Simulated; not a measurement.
NbN: single-point calculation

- system: NbN (Fm-3m, 2 atoms in the cell)
- method: DFT, PBE, plane waves, PAW, no spin polarisation

The structure derives from an entry of the Crystallography Open Database. Figures and captions count atoms from 1; the log counts them from 0 in places.

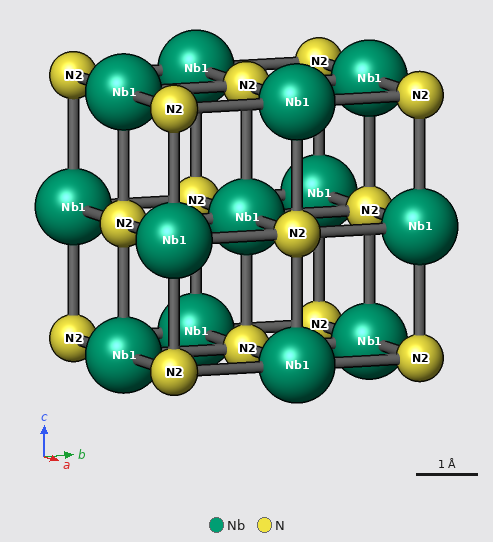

*The structure as given in the input (ball-and-stick view of the cell 4 times as large as that of the calculation, set on its symmetry axes, seen slightly off an axis; atoms are numbered from 1 in the order of the input).*

The input
```yaml
crystal:
  lattice:
    - [0.0, 2.2107715326, 2.2107715326]
    - [2.2107715326, 0.0, 2.2107715326]
    - [2.2107715326, 2.2107715326, 0.0]
  atoms:
    - { symbol: Nb, position: [0.5, 0.5, 0.5] }
    - { symbol: "N", position: [0.0, 0.0, 0.0] }
basis:
  ecutwfc: 420
  precision: f64
kpoints:
  mp_grid: { grid: [14, 14, 14] }
hamiltonian:
  xc: pbe
scf:
  occupations: { method: gaussian, width: 0.15 }
  eigensolver: { kind: davidson }
output:
  forces: true
  eigenvalues: true
  stress: true
```

Machine: 1 thread of Arm Neoverse V1, 24 GiB of memory available, shared host.

Command:
```bash
dft run input.yaml --threads 1 --pin off --max-ram 2560MiB --backend cpu --events-out ev --progress --plain --runs-dir out
```

Output
```
Engine: dft, aarch64-unknown-linux-gnu
Pseudopotentials: kind: paw
Pseudopotential: Nb, paw, valence charge 13, recommended cutoff 420 eV (normal), Nb.paw
Pseudopotential: N, paw, valence charge 5, recommended cutoff 420 eV (normal), N.paw
Functional definition: PBE
  parameter kappa = 0.804
  parameter beta = 0.06672455060314922
  exchange = pbe_x(kappa = kappa, mu = beta*pi^2/3)
  correlation = pbe_c(beta = beta)
Crystal: 2 atoms, lattice volume = 21.610 Å³
Basis set: ecut = 420 eV, 411 PW (Γ), exchange–correlation on 48×48×48 points (8 copies of the dense FFT grid, shifted against one another)
Bands: 13, of which v1, the nominal top of the filled ones, is band 9 counted from 1 (8 counted from 0)
Symmetry: 48 space group operations
Space group: Fm-3m (ITA 225), of the structure as read, at distance tolerance 2.8e-5 Å
k-points: 104 of 2744
Non-local potential: Nb, projectors of the file, l = 0: 3, l = 1: 2, l = 2: 2, l = 3: 1
Non-local potential: N, projectors of the file, l = 0: 2, l = 1: 2, l = 2: 1
PAW form: soft (Blöchl's): semilocal exchange-correlation on the pseudo side does not see the compensation charge
PAW one-centre angular grid: Nb, 590 points (default); XC on 64 Gauss nodes
PAW one-centre angular grid: N, 110 points (default); XC on 64 Gauss nodes
Initial density: superposition of atomic densities (neutral atoms: chi_scale 0, normalization atom), corrected by the library's trained network
Initial wavefunctions: pseudopotential atomic-orbital guess
Functional: x = pbe(κ = 0.804, μ = 0.2195149727645171), c = pbe(β = 0.06672455060314922)
SCF iter   1: F=—  HF=-4938.213343 eV  |F-HF|=—  |Δ(HF+E_count)|=         —  Δρ=2.02e-3  dr2=4.11e-4  ethr=1.77e-3  ⟨swp⟩=7.8  Hψ=13105  notcnv=0
automatic band count: the SCF goes on with 17 bands, as 13 were too few: the levels above may hold too much charge
preconditioner: auto → none  [metal: Δε(μ)=0.059 eV  Ē_g=14.791 eV  σ=0.150 eV  W_gap=0.22  n_scr=8 (ndim 8)  ℏωp=25.3 eV  f_vac=0.000  D(μ)=1.04/eV (n_scr^D=14)  sad-step TF]
SCF iter   2: F=—  HF=-4938.213695 eV  |F-HF|=—  |Δ(HF+E_count)|=   3.52e-4  Δρ=1.25e-3  dr2=1.83e-4  ethr=2.28e-6  ⟨swp⟩=3.0  Hψ=3536  notcnv=0  defer=1
iter 3 solved again at ethr=7.76e-9 eV; its pass at ethr=1.01e-6 eV (dr2=1.40e-6 eV) is discarded
SCF iter   3: F=—  HF=-4938.213772 eV  |F-HF|=—  |Δ(HF+E_count)|=   7.68e-5  Δρ=1.10e-4  dr2=1.23e-6  ethr=7.76e-9  ⟨swp⟩=3.0  Hψ=6120  notcnv=0
eigensolver tolerance schedule: the retry pair's looser diagonalisation over-reported the residual by 0.14 of it (diagonalisation noise at 0.14 of the residual, at the tolerance the schedule requests for it); recorded, not acted on — ethr = c·dr2/N_el stays at c = 1.0e-1
SCF iter   4: F=—  HF=-4938.213770 eV  |F-HF|=—  |Δ(HF+E_count)|=   1.65e-6  Δρ=3.60e-5  dr2=1.80e-7  ethr=6.82e-9  ⟨swp⟩=3.0  Hψ=3496  notcnv=0
iter 5 did not close the SCF: its close was put off for the readings that it lacked (scf_convergence_deferred on its scf_iter line)
SCF iter   5: F=-4938.213770 eV  HF=-4938.213770 eV  |F-HF|=1.23e-9  |Δ(HF+E_count)|=   7.54e-8  Δρ=7.06e-6  dr2=4.90e-9  ethr=9.98e-10  ⟨swp⟩=3.0  Hψ=3045  notcnv=0
SCF iter   6: F=-4938.213770 eV  HF=-4938.213770 eV  |F-HF|=1.18e-11  |Δ(HF+E_count)|=  2.61e-10  Δρ=9.79e-7  dr2=5.35e-11  ethr=2.72e-11  ⟨swp⟩=3.0  Hψ=3537  notcnv=0
SCF 1 converged in 6 iterations: F = -4938.213770 eV  dr2 = 5.35e-11
  Residual-converged pass: ⟨swp⟩=2.0  Hψ=2310  notcnv=0  max |occ|·‖R‖ = 6.7e-6 eV (tolerance 6.7e-6 eV)  dr2=5.38e-11  dr2_onsite=9.61e-12  max |Δocc| = 3.8e-10
  greatest PAW one-centre occupation: 0.998 electrons in one spin orbital (limit 2), on the Nb atom at site 0 (counted from 0), in its partial waves of l = 0
```

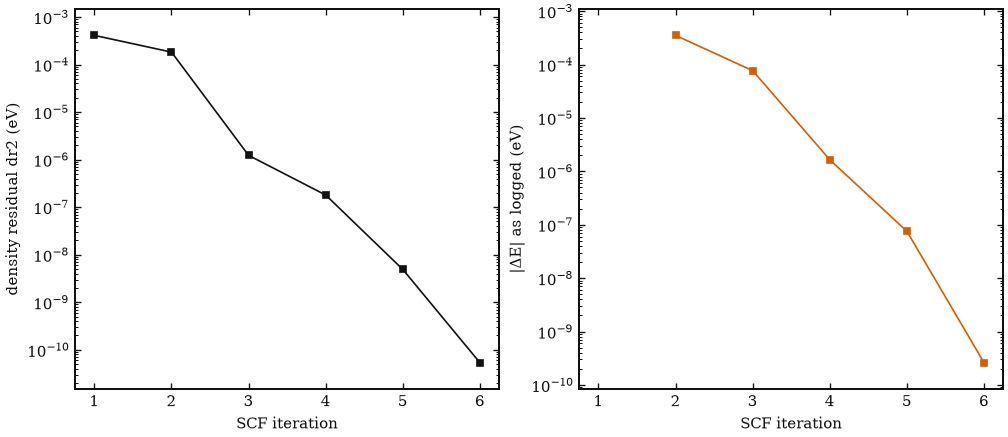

*Convergence of the self-consistent field: density residual dr2 and size of the energy change against the SCF iteration.*

The residual falls at every step.

```
SCF converged after 6 iterations
Free energy (F): -4938.213770 eV
Harris-Foulkes:  -4938.213770 eV  (|F-HF|=1.18e-11)
Internal energy: -4938.202048 eV  (E = F + TS)
E sigma→0 (E₀):  -4938.207909 eV
Entropy (-TS):   -0.011722 eV (-5.861 meV/atom)
Fermi energy:    20.150875 eV
--- Per-component energies (eV) ---
  E_band       = -16.923481
  E_kinetic    = 527.486926
  E_local      = -735.587794  (includes V_loc(G=0)·N_el)
  E_nonlocal   = 163.722572
  E_hartree    = 222.136455
  E_xc         = -236.933371
  E_vxc        = -291.213386  (∫ρ·V_xc dr)
  E_paw        = -3199.988082  (= ΣΔE_a)
  E_vpaw       = -125.604906  (= ΣTr[D̂ρ^β])
  E_aug_tail   = 0.000087  (compensation charges beyond the density's cutoff)
  E_ewald      = -1679.038842
  E_smearing   = -0.011722  (= −TS)
  E_closure    = 0.000000  (closes the sum)
  Σ components = -4938.213770   (vs F -4938.213770, Δ=0.00e0)
--- Forces (eV/Å), atoms counted from 1 ---
  atom   1  Nb     0.00000000     0.00000000     0.00000000
  atom   2  N     -0.00000000     0.00000000    -0.00000000
  max |Σ_I F_I| component: 3.16e-29 eV/Å
--- Stress (GPa, compression-positive) ---
        0.023946      -0.000000       0.000000
       -0.000000       0.023946       0.000000
        0.000000       0.000000       0.023946
  P = ⅓ Tr σ = 0.0239 GPa (0.239 kbar)
--- Band table (eV; the first three rows and the last of 104) ---
  k-point 0: bands = ["-36.2254", "-11.9090", "-11.9090", "-11.9090", "2.6763", "16.8856", "16.8856", "16.8856", "18.2093", "18.2093", "18.2093", "20.0300", "20.0300", "23.2243", "29.5517", "42.5076", "42.5076"]
  k-point 1: bands = ["-36.2193", "-11.9620", "-11.9134", "-11.9134", "2.7836", "16.2988", "16.4376", "16.4376", "18.3924", "18.3924", "18.5164", "20.5353", "20.5353", "23.5299", "29.8770", "41.3985", "41.9007"]
  k-point 2: bands = ["-36.2021", "-12.1077", "-11.9256", "-11.9256", "3.0876", "15.2015", "15.6130", "15.6130", "18.7911", "18.7911", "18.9484", "21.6621", "21.6621", "24.2940", "30.7351", "39.5531", "40.3178"]
  k-point 103: bands = ["-36.0593", "-12.5354", "-12.4245", "-12.2625", "3.9634", "13.7004", "14.2222", "14.2475", "19.3750", "20.7333", "22.8847", "23.4331", "24.5911", "31.2024", "31.4860", "32.5234", "36.0058"]
```

Summary

```csv
quantity,value
outcome,converged
space group (tolerance 0.01 Å),Fm-3m (225)
electrons treated,18
free energy,−4938.2138 eV
Fermi energy,20.151 eV
gap on the k-point mesh,none (metallic)
pressure,0.02 GPa
largest force (length of the vector),under 0.001 eV/Å
wall time,3.3 s
peak memory,0.29 GiB
```

Remarks

Settings chosen away from the usual ones: scf.eigensolver.kind set to davidson; basis.precision set to f64.
